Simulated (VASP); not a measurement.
**Run report: SiO2, single-point calculation**

SiO2 (6 atoms in the cell), computed with Kohn-Sham DFT of a periodic cell, PBEsol, VASP PAW PBE potentials, recommended, no spin polarisation (VASP 6.6.1).

The structure derives from an entry of the Crystallography Open Database.

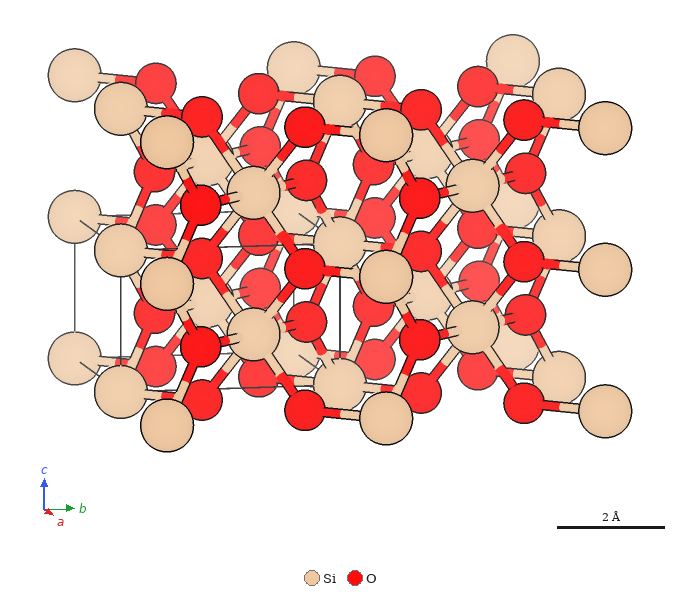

The structure as given in the input (ball-and-stick view of the cell of the calculation, repeated 2 × 2 × 2, seen slightly off an axis).

Results in brief:

| quantity | value |
| --- | --- |
| outcome | converged |
| space group (tolerance 0.01 Å) | P4₂/mnm (136) |
| electrons treated | 32 |
| free energy | −48.9858 eV |
| Fermi energy | 8.174 eV |
| gap on the k-point mesh | 5.34 eV |
| pressure | 0.38 GPa |
| largest force (length of the vector) | 0.002 eV/Å |
| hardware | 1 thread of Intel Xeon @ 2.50GHz (Skylake/Cascade Lake), 96 GiB of memory available, shared host |
| wall time | 57 s |
| peak memory | 0.21 GiB |

INCAR:
```
PREC = Accurate ; ENCUT = 520
EDIFF = 1E-6 ; ISMEAR = 0
SIGMA = 0.02 ; LREAL = F
LASPH = T ; NELM = 60
ALGO = Normal ; ISIF = 2
LWAVE = F ; LCHARG = T
GGA = PS ; LELF = T
LVHAR = T
```

KPOINTS:
```
regular mesh
0
Gamma
  8 8 14
```

POSCAR:
```
SiO2
1.0
    4.1922600000      0.0000000000      0.0000000000
    0.0000000000      4.1922600000      0.0000000000
    0.0000000000      0.0000000000      2.6825200000
Si O
2 4
Direct
    0.0000000000      0.0000000000      0.0000000000
    0.5000000000      0.5000000000      0.5000000000
    0.3058400000      0.3058400000      0.0000000000
    0.1941600000      0.8058400000      0.5000000000
    0.6941600000      0.6941600000      1.0000000000
    0.8058400000      0.1941600000      0.5000000000
```

Launched with:
```bash
cat potpaw_PBE.64/Si/POTCAR potpaw_PBE.64/O/POTCAR > POTCAR
mpirun -np 1 vasp_std > vasp.out
```

OSZICAR:
```
N       E                     dE             d eps       ncg     rms          rms(c)
DAV:   1     0.162746478122E+03    0.16275E+03   -0.18235E+04  4840   0.154E+03
DAV:   2    -0.460693756078E+02   -0.20882E+03   -0.19986E+03  6420   0.323E+02
DAV:   3    -0.531203435783E+02   -0.70510E+01   -0.70269E+01  5752   0.636E+01
DAV:   4    -0.531768949208E+02   -0.56551E-01   -0.56464E-01  5692   0.641E+00
DAV:   5    -0.531775420066E+02   -0.64709E-03   -0.64699E-03  5596   0.656E-01    0.169E+01
DAV:   6    -0.490214666178E+02    0.41561E+01   -0.16242E+01  5416   0.283E+01    0.795E+00
DAV:   7    -0.489936900182E+02    0.27777E-01   -0.46093E-01  5692   0.473E+00    0.298E+00
DAV:   8    -0.489853550482E+02    0.83350E-02   -0.16092E-02  5412   0.134E+00    0.100E+00
DAV:   9    -0.489857122485E+02   -0.35720E-03   -0.45362E-03  5668   0.741E-01    0.266E-01
DAV:  10    -0.489858196279E+02   -0.10738E-03   -0.44240E-04  5608   0.179E-01    0.401E-02
DAV:  11    -0.489857933075E+02    0.26320E-04   -0.11130E-04  5584   0.811E-02    0.807E-03
DAV:  12    -0.489857936188E+02   -0.31130E-06   -0.70404E-06  5480   0.196E-02
   1 F= -.48985794E+02 E0= -.48985794E+02  d E =-.218163E-35
```

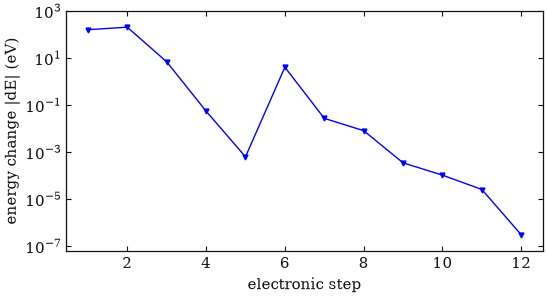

Convergence of the self-consistent field: energy change |dE| against the electronic step. It takes 12 electronic steps. The density is held fixed in the first few steps, and dE rises again when its update begins.

Parts of OUTCAR:
```
PREC = Accurate
   ENCUT = 520
   EDIFF = 1E-6
   ISMEAR = 0
   LREAL = F
   LASPH = T
   NELM = 60
   ISIF = 2
   GGA = PS

 ion  position               nearest neighbor table
   1  0.000  0.000  0.000-   4 1.77   6 1.77   4 1.77   6 1.77   5 1.81   3 1.81
   2  0.500  0.500  0.500-   3 1.77   5 1.77   3 1.77   5 1.77   4 1.81   6 1.81
   3  0.306  0.306  0.000-   2 1.77   2 1.77   1 1.81
   4  0.194  0.806  0.500-   1 1.77   1 1.77   2 1.81
   5  0.694  0.694  0.000-   2 1.77   2 1.77   1 1.81
   6  0.806  0.194  0.500-   1 1.77   1 1.77   2 1.81

  LATTYP: Found a simple tetragonal cell.
 ALAT       =     4.1922600000
 C/A-ratio  =     0.6398744353

  Lattice vectors:

 A1 = (   4.1922600000,   0.0000000000,   0.0000000000)
 A2 = (   0.0000000000,   4.1922600000,   0.0000000000)
 A3 = (   0.0000000000,   0.0000000000,   2.6825200000)

Analysis of symmetry for initial positions (statically):
=====================================================================
 Subroutine PRICEL returns:
 Original cell was already a primitive cell.

 Routine SETGRP: Setting up the symmetry group for a
 simple tetragonal supercell.

 Subroutine GETGRP returns: Found 16 space group operations
 (whereof  8 operations were pure point group operations)
 out of a pool of 16 trial point group operations.

The static configuration has the point symmetry D_2h.
 The point group associated with its full space group is D_4h.

Analysis of symmetry for dynamics (positions and initial velocities):
=====================================================================
 Subroutine PRICEL returns:
 Original cell was already a primitive cell.

 Routine SETGRP: Setting up the symmetry group for a
 simple tetragonal supercell.

 Subroutine GETGRP returns: Found 16 space group operations
 (whereof  8 operations were pure point group operations)
 out of a pool of 16 trial point group operations.

The dynamic configuration has the point symmetry D_2h.
 The point group associated with its full space group is D_4h.

 Subroutine INISYM returns: Found 16 space group operations
 (whereof  8 operations are pure point group operations),
 and found     1 'primitive' translations

----------------------------------------------------------------------------------------

                                     Primitive cell

  volume of cell :      47.1454

  direct lattice vectors                    reciprocal lattice vectors
     4.192260000  0.000000000  0.000000000     0.238534824  0.000000000  0.000000000
     0.000000000  4.192260000  0.000000000     0.000000000  0.238534824  0.000000000
     0.000000000  0.000000000  2.682520000     0.000000000  0.000000000  0.372783800

  length of vectors
     4.192260000  4.192260000  2.682520000     0.238534824  0.238534824  0.372783800

  position of ions in fractional coordinates (direct lattice)
     0.000000000  0.000000000  0.000000000
     0.500000000  0.500000000  0.500000000
     0.305840000  0.305840000  0.000000000
     0.194160000  0.805840000  0.500000000
     0.694160000  0.694160000  0.000000000
     0.805840000  0.194160000  0.500000000

  ion indices of the primitive-cell ions
   primitive index   ion index
                 1           1
                 2           2
                 3           3
                 4           4
                 5           5
                 6           6

----------------------------------------------------------------------------------------

 KPOINTS: regular mesh

Automatic generation of k-mesh.
 Grid dimensions read from file:
 generate k-points for:    8    8   14

 Generating k-lattice:

  Cartesian coordinates                     Fractional coordinates (reciprocal lattice)
     0.029816853  0.000000000  0.000000000     0.125000000  0.000000000  0.000000000
     0.000000000  0.029816853  0.000000000     0.000000000  0.125000000  0.000000000
     0.000000000  0.000000000  0.026627414     0.000000000  0.000000000  0.071428571

  Length of vectors
     0.029816853  0.029816853  0.026627414

  Shift w.r.t. Gamma in fractional coordinates (k-lattice)
     0.000000000  0.000000000  0.000000000

 Subroutine IBZKPT returns following result:
 ===========================================

 Found    120 irreducible k-points:

 Following reciprocal coordinates:
            Coordinates               Weight
  0.000000  0.000000  0.000000      1.000000
  0.125000  0.000000  0.000000      4.000000
  0.250000  0.000000  0.000000      4.000000
  0.375000  0.000000  0.000000      4.000000
  0.500000  0.000000  0.000000      2.000000
  0.125000  0.125000  0.000000      4.000000
  0.250000  0.125000  0.000000      8.000000
  0.375000  0.125000  0.000000      8.000000
  0.500000  0.125000  0.000000      4.000000
  0.250000  0.250000  0.000000      4.000000
  0.375000  0.250000  0.000000      8.000000
  0.500000  0.250000  0.000000      4.000000
  0.375000  0.375000  0.000000      4.000000
  0.500000  0.375000  0.000000      4.000000
  0.500000  0.500000  0.000000      1.000000
  0.000000  0.000000  0.071429      2.000000
  0.125000  0.000000  0.071429      8.000000
  0.250000  0.000000  0.071429      8.000000
  0.375000  0.000000  0.071429      8.000000
  0.500000  0.000000  0.071429      4.000000
  0.125000  0.125000  0.071429      8.000000
  0.250000  0.125000  0.071429     16.000000
  0.375000  0.125000  0.071429     16.000000
  0.500000  0.125000  0.071429      8.000000
 [... further k-points ...]
   k-points           NKPTS =    120   k-points in BZ     NKDIM =    120   number of bands    NBANDS=     20
   number of dos      NEDOS =    301   number of ions     NIONS =      6
   total plane-waves  NPLWV =  20480
   dimension x,y,z NGX =    32 NGY =   32 NGZ =   20
   dimension x,y,z NGXF=    64 NGYF=   64 NGZF=   40
   ions per type =               2   4
   NGX,Y,Z   is equivalent  to a cutoff of  12.69, 12.69, 12.39 a.u.
   NGXF,Y,Z  is equivalent  to a cutoff of  25.38, 25.38, 24.79 a.u.
 SYSTEM =  unknown system
   PREC   = accura    normal or accurate (medium, high low for compatibility)
   ISTART =      0    job   : 0-new  1-cont  2-samecut
   ICHARG =      2    charge: 1-file 2-atom 10-const
   ISPIN  =      1    spin polarized calculation?
   LNONCOLLINEAR =      F non collinear calculations
   LSORBIT =      F    spin-orbit coupling
   LASPH  =      T    aspherical Exc in radial PAW
   ENCUT  =  520.0 eV  38.22 Ry    6.18 a.u.   7.79  7.79  4.99*2*pi/ulx,y,z
   NELM   =     60;   NELMIN=  2; NELMDL= -5     # of ELM steps
   EDIFF  = 0.1E-05   stopping-criterion for ELM
   LREAL  =      F    real-space projection
   EDIFFG = 0.1E-04   stopping-criterion for IOM
   NSW    =      0    number of steps for IOM
   IBRION =     -1    ionic relax: 0-MD 1-quasi-New 2-CG
   NFREE  =      0    steps in history (QN), initial steepest desc. (CG)
   ISIF   =      2    stress and relaxation
   ISYM   =      2    0-nonsym 1-usesym 2-fastsym
   POTIM  = 0.5000    time-step for ionic-motion
   TEBEG  =    0.0;   TEEND  =   0.0 temperature during run
   PSTRESS=    0.0 pullay stress
   NELECT =      32.0000    total number of electrons
   NUPDOWN=      -1.0000    fix difference up-down
   EMIN   =  10.00;   EMAX   =-10.00  energy-range for DOS
   EFERMI =   0.00;   METHOD = LEGACY
   ISMEAR =     0;   SIGMA  =   0.02  broadening in eV -4-tet -1-fermi 0-gaus
   EFERMI_NEDOS =   21; number of points for ismear=-14 and -15
   IALGO  =     38    algorithm
   IMIX   =      4    mixing-type and parameters
     AMIX     =   0.40;   BMIX     =  1.00
     AMIX_MAG =   1.60;   BMIX_MAG =  1.00
  volume/ion in A,a.u.               =       7.86        53.03
  Fermi-wavevector in a.u.,A,eV,Ry     =   1.438727  2.718800 28.163176  2.069935
  Thomas-Fermi vector in A             =   2.557662
   LORBIT       =      0    0 simple, 1 ext, 2 COOP (PROOUT), +10 PAW based schemes
   GGA     = PS    functional components
   LHFCALC =     F    Hartree Fock is set to
   AEXX    =    0.0000 exact exchange contribution
   IVDW    =     0    specifies the selected vdW correction
   LEPSILON=     F    determine dielectric tensor
   LRPA    =     F    only Hartree local field effects (RPA)
 non-spin polarized calculation
 Gauss-broadening in eV      SIGMA  =   0.02
  energy-cutoff  :      520.00
  volume of cell :       47.15
 maximum number of plane-waves:      1284
 NGX is ok and might be reduce to    32
   NGX = 15   NGY = 15   NGZ =  9

 number of electron      31.9999976 magnetization

 Free energy of the ion-electron system (eV)
  ---------------------------------------------------
  ext. energy  EPLUGINS =         0.00000000
  ---------------------------------------------------
  free energy    TOTEN  =       -48.98579362 eV

  energy without entropy =      -48.98579362  energy(sigma->0) =      -48.98579362

 E-fermi :   8.1745     XC(G=0): -12.4668     alpha+bet :-16.5282

 val. band max:        8.0061630162   @ k =   0.0000   0.0000   0.0000
 cond. band min:      13.3434213273   @ k =   0.0000   0.0000   0.0000
 fundamental gap:      5.3372583111
 Fermi energy:         8.1744849263

 k-point     1 :       0.0000    0.0000    0.0000
  band No.  band energies     occupation
      1     -14.4388      2.00000
      2     -10.8100      2.00000
      3     -10.8100      2.00000
      4     -10.5637      2.00000
      5      -2.8725      2.00000
      6       1.5760      2.00000
      7       1.5760      2.00000
      8       1.7423      2.00000
      9       2.5873      2.00000
     10       2.9137      2.00000
     11       4.8660      2.00000
     12       4.8660      2.00000
     13       5.4826      2.00000
     14       7.1249      2.00000
     15       7.1249      2.00000
     16       8.0062      2.00000
     17      13.3434      0.00000
     18      14.4510      0.00000
     19      16.2118      0.00000
     20      16.2118      0.00000

 k-point     2 :       0.1250    0.0000    0.0000
  band No.  band energies     occupation
      1     -14.3568      2.00000
      2     -11.2609      2.00000
      3     -10.7680      2.00000
      4     -10.2894      2.00000
      5      -2.7599      2.00000
      6       1.0988      2.00000
      7       1.5668      2.00000
      8       2.0842      2.00000
      9       2.6496      2.00000
     10       3.2968      2.00000
     11       4.7070      2.00000
     12       4.9019      2.00000
     13       5.5174      2.00000
     14       6.7759      2.00000
     15       7.0972      2.00000
     16       7.8811      2.00000
     17      13.6077      0.00000
     18      14.5907      0.00000
     19      16.2369      0.00000
     20      16.2610      0.00000

 k-point     3 :       0.2500    0.0000    0.0000
  band No.  band energies     occupation
      1     -14.1146      2.00000
      2     -11.9103      2.00000
      3     -10.6493      2.00000
      4     -10.1282      2.00000
      5      -2.4401      2.00000
      6       0.2699      2.00000
      7       1.8827      2.00000
      8       2.7169      2.00000
      9       2.8322      2.00000
     10       3.8122      2.00000
     11       4.3498      2.00000
     12       5.0034      2.00000
     13       5.5277      2.00000
     14       5.9190      2.00000
     15       7.0231      2.00000
     16       7.5419      2.00000
     17      14.2387      0.00000
     18      14.9752      0.00000
     19      16.3836      0.00000
     20      16.4271      0.00000

 k-point     4 :       0.3750    0.0000    0.0000
  band No.  band energies     occupation
      1     -13.7228      2.00000
      2     -12.5807      2.00000
      3     -10.4767      2.00000
      4     -10.1496      2.00000
      5      -1.9494      2.00000
      6      -0.5641      2.00000
      7       2.5548      2.00000
      8       3.1224      2.00000
      9       3.4457      2.00000
     10       3.9227      2.00000
     11       3.9836      2.00000
     12       4.8958      2.00000
     13       5.1514      2.00000
     14       5.4541      2.00000
     15       6.9386      2.00000
     16       7.1502      2.00000
     17      14.9652      0.00000
     18      15.4345      0.00000
     19      16.5431      0.00000
     20      16.7579      0.00000

 k-point     5 :       0.5000    0.0000    0.0000
  band No.  band energies     occupation
      1     -13.2009      2.00000
      2     -13.2009      2.00000
      3     -10.2901      2.00000
      4     -10.2901      2.00000
      5      -1.3163      2.00000
      6      -1.3163      2.00000
      7       3.4354      2.00000
      8       3.4354      2.00000
      9       3.4973      2.00000
     10       3.4973      2.00000
     11       4.1206      2.00000
     12       4.1206      2.00000
     13       5.3151      2.00000
     14       5.3151      2.00000
     15       6.9366      2.00000
     16       6.9366      2.00000
     17      15.4877      0.00000
     18      15.4877      0.00000
     19      16.7960      0.00000
     20      16.7960      0.00000

 [... the levels of 18 k-points are left out ...]

 k-point    24 :       0.5000    0.1250    0.0714
  band No.  band energies     occupation
      1     -13.0855      2.00000
      2     -13.0855      2.00000
      3     -10.3839      2.00000
      4     -10.3839      2.00000
      5      -1.1022      2.00000
      6      -1.1022      2.00000
      7       2.6994      2.00000
      8       2.6994      2.00000
      9       3.7208      2.00000
     10       3.7208      2.00000
     11       4.3325      2.00000
     12       4.3325      2.00000
     13       5.1439      2.00000
     14       5.1439      2.00000
     15       6.8203      2.00000
     16       6.8203      2.00000
     17      15.6375      0.00000
     18      15.6375      0.00000
     19      17.2237      0.00000
     20      17.2237      0.00000

 [... further k-points ...]

------------------------ aborting loop because EDIFF is reached ----------------------------------------

  FORCE on cell =-STRESS in cart. coord.  units (eV):
  Direction    XX          YY          ZZ          XY          YZ          ZX
  --------------------------------------------------------------------------------------
  -------------------------------------------------------------------------------------
  Total        0.1067262      0.1067262      0.1255060      0.0000000      0.0000000      0.0000000
  in kB        3.6269559      3.6269559      4.2651627      0.0000000      0.0000000      0.0000000
  external PRESSURE =       3.8396915 kB  Pullay stress =       0.0000000 kB

 VOLUME and BASIS-vectors are now :
 -----------------------------------------------------------------------------
  energy-cutoff  :      520.00
  volume of cell :       47.15
      direct lattice vectors                 reciprocal lattice vectors
     4.192260000  0.000000000  0.000000000     0.238534824  0.000000000  0.000000000
     0.000000000  4.192260000  0.000000000     0.000000000  0.238534824  0.000000000
     0.000000000  0.000000000  2.682520000     0.000000000  0.000000000  0.372783800

 POSITION                                       TOTAL-FORCE (eV/Angst)
 -----------------------------------------------------------------------------------
      0.00000      0.00000      0.00000         0.000000      0.000000     -0.000000
      2.09613      2.09613      1.34126         0.000000      0.000000     -0.000000
      1.28216      1.28216      0.00000        -0.001670     -0.001670     -0.000000
      0.81397      3.37829      1.34126         0.001670     -0.001670     -0.000000
      2.91010      2.91010      0.00000         0.001670      0.001670      0.000000
      3.37829      0.81397      1.34126        -0.001670      0.001670      0.000000
 -----------------------------------------------------------------------------------
    total drift:                                0.000000     -0.000000     -0.000000

  FREE ENERGIE OF THE ION-ELECTRON SYSTEM (eV)
  ---------------------------------------------------
  free  energy   TOTEN  =       -48.9857936188 eV

  energy  without entropy=      -48.9857936188  energy(sigma->0) =      -48.98579362
```

CONTCAR:
```
SiO2
   1.00000000000000
     4.1922600000000001    0.0000000000000000    0.0000000000000000
     0.0000000000000000    4.1922600000000001    0.0000000000000000
     0.0000000000000000    0.0000000000000000    2.6825199999999998
  Si              O
     2     4
Direct
     0.0000000000000000    0.0000000000000000    0.0000000000000000
     0.5000000000000000    0.5000000000000000    0.5000000000000000
     0.3058400000000034    0.3058400000000034    0.0000000000000000
     0.1941599999999966    0.8058400000000034    0.5000000000000000
     0.6941599999999966    0.6941599999999966    0.0000000000000000
     0.8058400000000034    0.1941599999999966    0.5000000000000000

  0.00000000E+00  0.00000000E+00  0.00000000E+00
  0.00000000E+00  0.00000000E+00  0.00000000E+00
  0.00000000E+00  0.00000000E+00  0.00000000E+00
  0.00000000E+00  0.00000000E+00  0.00000000E+00
  0.00000000E+00  0.00000000E+00  0.00000000E+00
  0.00000000E+00  0.00000000E+00  0.00000000E+00
```
